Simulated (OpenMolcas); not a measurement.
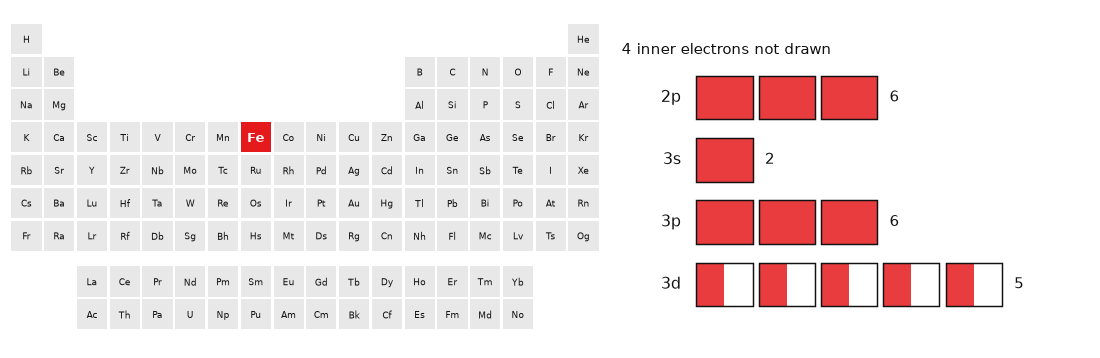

*Left, the place of iron in the periodic table; right, the outer shells of the leading configuration of the lowest level: a box for each of the 2l + 1 orbitals, shaded by the share of the shell that is filled, with the electron count at the right.*

## Run report: Fe³⁺, multiconfigurational calculation (part 1 of 2)

System: Fe³⁺, among 6 point charges of −1.3 e at 1.97 Å, trigonal antiprism (D3d), axial distortion 1.15, whose field is part of the energies.
Method: state-averaged CASSCF, active space 5 electrons in the shell 3d, basis ANO-RCC-VTZP, DKH2 scalar Hamiltonian, spin-orbit coupling by RASSI with atomic mean-field integrals (OpenMolcas).

### The program's output (extracts)
```
--- SEWARD ---
Basis set label: FE.ANO-RCC...6S5P3D2F1G.

      Electronic valence basis set:
      ------------------
      Associated Effective Charge  26.000000 au
      Associated Actual Charge     26.000000 au
      Nuclear Model: Point charge

      Shell  nPrim  nBasis  Cartesian Spherical Contaminant
         s      21       6        X
         p      15       5        X
         d      10       3                 X
         f       6       2                 X
         g       4       1                 X
                  Relativistic Douglas-Kroll-Hess integrals:
                    - DKH order of Hamiltonian: 2
                    - DKH order of Properties : 0
                  Atomic mean-field integrals
--- RASSCF ---
Wave function specifications:
      -----------------------------

      Number of closed shell electrons          18
      Number of electrons in active shells       5
      Max number of holes in RAS1 space          0
      Max nr of electrons in RAS3 space          0
      Number of inactive orbitals                9
      Number of active orbitals                  5
      Number of secondary orbitals              45
      Spin quantum number                      2.5
      State symmetry                             1
Orbital specifications:
      -----------------------

      Symmetry species                           1   2
                                                ag  au
      Frozen orbitals                            0   0
      Inactive orbitals                          3   6
      Active orbitals                            5   0
      RAS1 orbitals                              0   0
      RAS2 orbitals                              5   0
      RAS3 orbitals                              0   0
      Secondary orbitals                        22  23
      Deleted orbitals                           0   0
      Number of basis functions                 30  29
      Number of CSFs                             1
      Number of root(s) required                 1
      Iter CI   SX   CI       RASSCF       Energy    max ROT     max BLB   max BLB  Level Ln srch  Step   QN
          iter iter root      energy       change     param      element    value   shift minimum  type update
 Nr of preliminary CI iterations:   1
      Total energies have been shifted. Add                -1000.00 au
        1   1   10    1  -275.48197707    0.00E+00  -1.71E-01*   5  11 2 -3.88E-01*  0.21   0.00    SX    NO
        2   1    9    1  -275.74198501   -2.60E-01*  3.12E-02    6  12 2  2.53E-01*  0.58   0.00    SX    NO
        3   1    9    1  -275.77051390   -2.85E-02* -1.50E-02    4  10 2 -5.78E-02*  0.45   0.00    SX    NO
        4   1    9    1  -275.77337626   -2.86E-03* -4.29E-03    6  12 2  2.97E-02*  0.50   0.00    SX    NO
        5   1    8    1  -275.77378912   -4.13E-04*  1.25E-03    4  10 2 -9.20E-03*  0.49   0.73    QN   YES
        6   1    7    1  -275.77385421   -6.51E-05* -2.41E-04    6  12 2  3.40E-04*  0.49   1.01    QN   YES
        7   1    6    1  -275.77385446   -2.54E-07* -1.11E-04    6  12 2  1.24E-04*  0.49   1.46    LS   YES
        8   1    6    1  -275.77385449   -2.83E-08* -2.71E-05    6  14 1 -4.50E-05   0.49   1.00    QN   YES
        9   1    5    1  -275.77385449   -4.29E-09   9.41E-06    4  10 2 -1.19E-05   0.49   1.21    QN   YES
      Convergence after  9 iterations
       10   1    5    1  -275.77385449   -2.72E-10   9.41E-06    5  11 2 -3.36E-06   0.49   1.21    QN   YES
      Natural orbitals and occupation numbers for root  1
      sym 1:   1.000000   1.000000   1.000000   1.000000   1.000000
::    RASSCF root number  1 Total energy:  -1275.77385449
--- RASSCF ---
Wave function specifications:
      -----------------------------

      Number of closed shell electrons          18
      Number of electrons in active shells       5
      Max number of holes in RAS1 space          0
      Max nr of electrons in RAS3 space          0
      Number of inactive orbitals                9
      Number of active orbitals                  5
      Number of secondary orbitals              45
      Spin quantum number                      1.5
      State symmetry                             1
Orbital specifications:
      -----------------------

      Symmetry species                           1   2
                                                ag  au
      Frozen orbitals                            0   0
      Inactive orbitals                          3   6
      Active orbitals                            5   0
      RAS1 orbitals                              0   0
      RAS2 orbitals                              5   0
      RAS3 orbitals                              0   0
      Secondary orbitals                        22  23
      Deleted orbitals                           0   0
      Number of basis functions                 30  29
      Number of CSFs                            24
      Number of root(s) required                24
      Iter CI   SX   CI       RASSCF       Energy    max ROT     max BLB   max BLB  Level Ln srch  Step   QN
          iter iter root      energy       change     param      element    value   shift minimum  type update
 Nr of preliminary CI iterations:   1
      Total energies have been shifted. Add                -1000.00 au
        1   1    9    0  -275.55773701    0.00E+00   1.15E-02    4  12 1 -2.21E-02*  0.49   0.00    SX    NO
        2   1    8    0  -275.55895816   -1.22E-03* -1.52E-03    4  12 2 -1.81E-02*  0.46   0.00    SX    NO
        3   1    8    0  -275.55907362   -1.15E-04*  1.18E-03    6  14 1 -2.40E-03*  0.47   0.00    SX    NO
        4   1    7    0  -275.55908744   -1.38E-05*  2.11E-04    5  11 2 -2.17E-03*  0.47   0.00    SX    NO
        5   1    7    0  -275.55908931   -1.87E-06* -1.10E-04    4  12 2  5.31E-04*  0.47   0.74    QN   YES
        6   1    6    0  -275.55908963   -3.15E-07*  3.25E-05    6  10 2 -3.96E-05   0.47   1.05    QN   YES
        7   1    5    0  -275.55908963   -5.02E-09   1.59E-05    6  10 2 -1.45E-05   0.47   1.31    QN   YES
      Convergence after  7 iterations
        8   1    5    0  -275.55908963   -4.34E-10   1.59E-05    6   9 1 -1.83E-06   0.47   1.31    QN   YES
      Natural orbitals and occupation numbers for root  1
      sym 1:   0.907490   0.567428   1.430896   1.092510   1.001676
      Natural orbitals and occupation numbers for root  2
      sym 1:   0.575863   0.882905   1.107084   1.004241   1.429907
      Natural orbitals and occupation numbers for root  3
      sym 1:   0.713479   1.286521   0.713479   1.286521   1.000000
::    RASSCF root number  1 Total energy:  -1275.60829152
::    RASSCF root number  2 Total energy:  -1275.60829152
::    RASSCF root number  3 Total energy:  -1275.60818111
::    RASSCF root number  4 Total energy:  -1275.60580374
::    RASSCF root number  5 Total energy:  -1275.60580374
::    RASSCF root number  6 Total energy:  -1275.60555029
::    RASSCF root number  7 Total energy:  -1275.60498903
::    RASSCF root number  8 Total energy:  -1275.60430001
::    RASSCF root number  9 Total energy:  -1275.60430001
::    RASSCF root number 10 Total energy:  -1275.58119545
::    RASSCF root number 11 Total energy:  -1275.58119545
::    RASSCF root number 12 Total energy:  -1275.57469013
::    RASSCF root number 13 Total energy:  -1275.56762712
::    RASSCF root number 14 Total energy:  -1275.56762712
::    RASSCF root number 15 Total energy:  -1275.56344662
::    RASSCF root number 16 Total energy:  -1275.55806131
::    RASSCF root number 17 Total energy:  -1275.55806131
::    RASSCF root number 18 Total energy:  -1275.49075144
::    RASSCF root number 19 Total energy:  -1275.48874253
::    RASSCF root number 20 Total energy:  -1275.48874253
::    RASSCF root number 21 Total energy:  -1275.48697571
::    RASSCF root number 22 Total energy:  -1275.48674341
::    RASSCF root number 23 Total energy:  -1275.48439005
::    RASSCF root number 24 Total energy:  -1275.48439005
--- RASSCF ---
Wave function specifications:
      -----------------------------

      Number of closed shell electrons          18
      Number of electrons in active shells       5
      Max number of holes in RAS1 space          0
      Max nr of electrons in RAS3 space          0
      Number of inactive orbitals                9
      Number of active orbitals                  5
      Number of secondary orbitals              45
      Spin quantum number                      0.5
      State symmetry                             1
Orbital specifications:
      -----------------------

      Symmetry species                           1   2
                                                ag  au
      Frozen orbitals                            0   0
      Inactive orbitals                          3   6
      Active orbitals                            5   0
      RAS1 orbitals                              0   0
      RAS2 orbitals                              5   0
      RAS3 orbitals                              0   0
      Secondary orbitals                        22  23
      Deleted orbitals                           0   0
      Number of basis functions                 30  29
      Number of CSFs                            75
      Number of root(s) required                75
      Iter CI   SX   CI       RASSCF       Energy    max ROT     max BLB   max BLB  Level Ln srch  Step   QN
          iter iter root      energy       change     param      element    value   shift minimum  type update
 Nr of preliminary CI iterations:   1
      Total energies have been shifted. Add                -1000.00 au
        1   1    9    0  -275.43104219    0.00E+00  -5.65E-03    5  13 1 -1.13E-02*  0.47   0.00    SX    NO
        2   1    8    0  -275.43147976   -4.38E-04*  9.19E-04    4  12 2 -1.10E-02*  0.45   0.00    SX    NO
        3   1    7    0  -275.43152297   -4.32E-05* -5.86E-04    4  12 2  1.61E-03*  0.46   0.00    SX    NO
        4   1    7    0  -275.43152844   -5.47E-06* -1.24E-04    6  10 2 -1.38E-03*  0.45   0.00    SX    NO
        5   1    7    0  -275.43152923   -7.92E-07* -5.60E-05    4  12 2  3.71E-04*  0.45   0.73    QN   YES
        6   1    5    0  -275.43152938   -1.44E-07* -2.00E-05    5  11 2 -2.33E-05   0.45   1.04    QN   YES
        7   1    5    0  -275.43152938   -2.39E-09   1.12E-05    5  11 2 -9.21E-06   0.45   1.39    QN   YES
      Convergence after  7 iterations
        8   1    5    0  -275.43152938   -2.89E-10   1.12E-05    4  12 2  1.42E-06   0.45   1.39    QN   YES
      Natural orbitals and occupation numbers for root  1
      sym 1:   1.367866   0.621014   0.621014   1.367866   1.022240
      Natural orbitals and occupation numbers for root  2
      sym 1:   1.296610   0.638215   0.680155   1.031787   1.353233
      Natural orbitals and occupation numbers for root  3
      sym 1:   1.029817   0.658937   0.659011   1.306629   1.345606
::    RASSCF root number  1 Total energy:  -1275.53658655
::    RASSCF root number  2 Total energy:  -1275.53616987
::    RASSCF root number  3 Total energy:  -1275.53616987
::    RASSCF root number  4 Total energy:  -1275.53536719
::    RASSCF root number  5 Total energy:  -1275.53487107
::    RASSCF root number  6 Total energy:  -1275.53487107
::    RASSCF root number  7 Total energy:  -1275.53444154
::    RASSCF root number  8 Total energy:  -1275.53444154
::    RASSCF root number  9 Total energy:  -1275.53377011
::    RASSCF root number 10 Total energy:  -1275.53370299
::    RASSCF root number 11 Total energy:  -1275.53370299
::    RASSCF root number 12 Total energy:  -1275.53366171
::    RASSCF root number 13 Total energy:  -1275.53272940
::    RASSCF root number 14 Total energy:  -1275.50811449
::    RASSCF root number 15 Total energy:  -1275.50791940
::    RASSCF root number 16 Total energy:  -1275.50791940
::    RASSCF root number 17 Total energy:  -1275.50354025
::    RASSCF root number 18 Total energy:  -1275.50354025
::    RASSCF root number 19 Total energy:  -1275.49667159
::    RASSCF root number 20 Total energy:  -1275.49603651
::    RASSCF root number 21 Total energy:  -1275.49403070
::    RASSCF root number 22 Total energy:  -1275.49403069
::    RASSCF root number 23 Total energy:  -1275.49289300
::    RASSCF root number 24 Total energy:  -1275.49044957
::    RASSCF root number 25 Total energy:  -1275.49044957
::    RASSCF root number 26 Total energy:  -1275.48552708
::    RASSCF root number 27 Total energy:  -1275.48552708
::    RASSCF root number 28 Total energy:  -1275.48496378
::    RASSCF root number 29 Total energy:  -1275.48144741
::    RASSCF root number 30 Total energy:  -1275.48144741
--- RASSI ---
SPIN-FREE ENERGIES:
  (Shifted by EMIN (a.u.) =      -1275.7738544945)

 SF State       Relative EMIN(au)   Rel lowest level(eV)    D:o, cm**(-1)      L_eff

     1             0.0000000000        0.0000000000              0.0000         0.0
     2             0.1655629701        4.5051979268          36336.8718         3.8
     3             0.1655629710        4.5051979530          36336.8720         3.8
     4             0.1656733842        4.5082024488          36361.1049         3.8
     5             0.1680507558        4.5728940261          36882.8777         4.0
     6             0.1680507558        4.5728940261          36882.8777         4.0
     7             0.1683042072        4.5797907881          36938.5038         4.0
     8             0.1688654685        4.5950634860          37061.6864         4.0
     9             0.1695544855        4.6138125934          37212.9082         4.0
    10             0.1695544855        4.6138125934          37212.9082         4.0
    11             0.1926590400        5.2425195524          42283.7718         1.6
    12             0.1926590400        5.2425195524          42283.7718         1.6
    13             0.1991643651        5.4195384648          43711.5256         1.4
    14             0.2062273710        5.6117326480          45261.6762         2.1
    15             0.2062273717        5.6117326666          45261.6764         2.1
    16             0.2104078782        5.7254900427          46179.1915         2.0
    17             0.2157931824        5.8720316364          47361.1292         1.9
    18             0.2157931824        5.8720316364          47361.1292         1.9
    26             0.2372679412        6.4563895928          52074.2939         5.9
    27             0.2376846229        6.4677280796          52165.7450         5.9
    28             0.2376846235        6.4677280946          52165.7451         5.9
    29             0.2384873073        6.4895702342          52341.9139         5.9
    30             0.2389834247        6.5030702764          52450.7990         5.9
    31             0.2389834253        6.5030702911          52450.7992         5.9
    32             0.2394129555        6.5147584046          52545.0702         5.9
    33             0.2394129555        6.5147584046          52545.0702         5.9
    34             0.2400843854        6.5330289435          52692.4320         5.9
    35             0.2401515086        6.5348554588          52707.1638         6.0
    36             0.2401515086        6.5348554588          52707.1638         6.0
    37             0.2401927873        6.5359787074          52716.2234         6.0
    38             0.2411250936        6.5613480552          52920.8410         6.0
    39             0.2657400022        7.2311538408          58323.1890         2.7
    40             0.2659350961        7.2364626156          58366.0072         2.7
    41             0.2659350975        7.2364626553          58366.0075         2.7
    42             0.2703142459        7.3556253524          59327.1195         2.4
    43             0.2703142459        7.3556253524          59327.1195         2.4
    44             0.2771829091        7.5425312015          60834.6168         3.1
    45             0.2778179861        7.5598125253          60974.0001         3.2
    46             0.2798237993        7.6143934846          61414.2252         3.0
    47             0.2798237993        7.6143934846          61414.2252         3.0
Eigenvalues of complex Hamiltonian:
   -----------------------------------
  (Shifted by EMIN (a.u.) =      -1275.7738544945)

 SO State       Relative EMIN(au)   Rel lowest level(eV)    D:o, cm**(-1)     J-value

     1            -0.0001254218        0.0000000000              0.0000         2.5
     2            -0.0001254218        0.0000000000              0.0000         2.5
     3            -0.0001249028        0.0000141247              0.1139         2.1
     4            -0.0001249028        0.0000141247              0.1139         2.1
     5            -0.0001238662        0.0000423324              0.3414         1.2
     6            -0.0001238662        0.0000423324              0.3414         1.2
     7             0.1651266259        4.4967372985          36268.6323         3.5
     8             0.1651266259        4.4967372985          36268.6323         3.5
     9             0.1652522285        4.5001551189          36296.1988         4.0
    10             0.1652522285        4.5001551189          36296.1988         4.0
    11             0.1653308594        4.5022947747          36313.4563         4.1
    12             0.1653308594        4.5022947747          36313.4563         4.1
    13             0.1655410032        4.5080130808          36359.5776         2.7
    14             0.1655410032        4.5080130808          36359.5776         2.7
    15             0.1655473389        4.5081854836          36360.9681         3.7
    16             0.1655473389        4.5081854836          36360.9681         3.7
    17             0.1657808523        4.5145397057          36412.2184         3.0
    18             0.1657808523        4.5145397057          36412.2184         3.0
    19             0.1676047278        4.5641698878          36812.5128         3.4
    20             0.1676047278        4.5641698878          36812.5128         3.4
    21             0.1678044773        4.5696053486          36856.3527         3.9
    22             0.1678044773        4.5696053486          36856.3527         3.9
    23             0.1679455129        4.5734431207          36887.3064         3.7
    24             0.1679455129        4.5734431207          36887.3064         3.7
    25             0.1681954079        4.5802431115          36942.1521         3.8
    26             0.1681954079        4.5802431115          36942.1521         3.8
    27             0.1682242379        4.5810276150          36948.4795         4.0
    28             0.1682242379        4.5810276150          36948.4795         4.0
    29             0.1682251466        4.5810523424          36948.6789         3.9
    30             0.1682251466        4.5810523424          36948.6789         3.9
    31             0.1687395969        4.5950512487          37061.5877         4.2
    32             0.1687395969        4.5950512487          37061.5877         4.2
    33             0.1687584601        4.5955645412          37065.7277         3.9
    34             0.1687584601        4.5955645412          37065.7277         3.9
    35             0.1694048821        4.6131545802          37207.6010         2.3
    36             0.1694048821        4.6131545802          37207.6010         2.3
    37             0.1694061380        4.6131887554          37207.8766         2.4
    38             0.1694061380        4.6131887554          37207.8766         2.4
    39             0.1694662181        4.6148236173          37221.0626         2.5
    40             0.1694662181        4.6148236173          37221.0626         2.5
    41             0.1694692374        4.6149057782          37221.7253         2.5
Weights of the five most important spin-orbit-free states for each spin-orbit state.
```

(Continued in part 2.) Outcome of the run: converged.

The OpenMolcas run behind this took 26 s on one thread of Arm Neoverse V1. Launch command: `OMP_NUM_THREADS=1 MOLCAS_MEM=1689 MOLCAS_PROJECT=a pymolcas a.inp > a.log`. The host was shared with other jobs, which can slow a run.
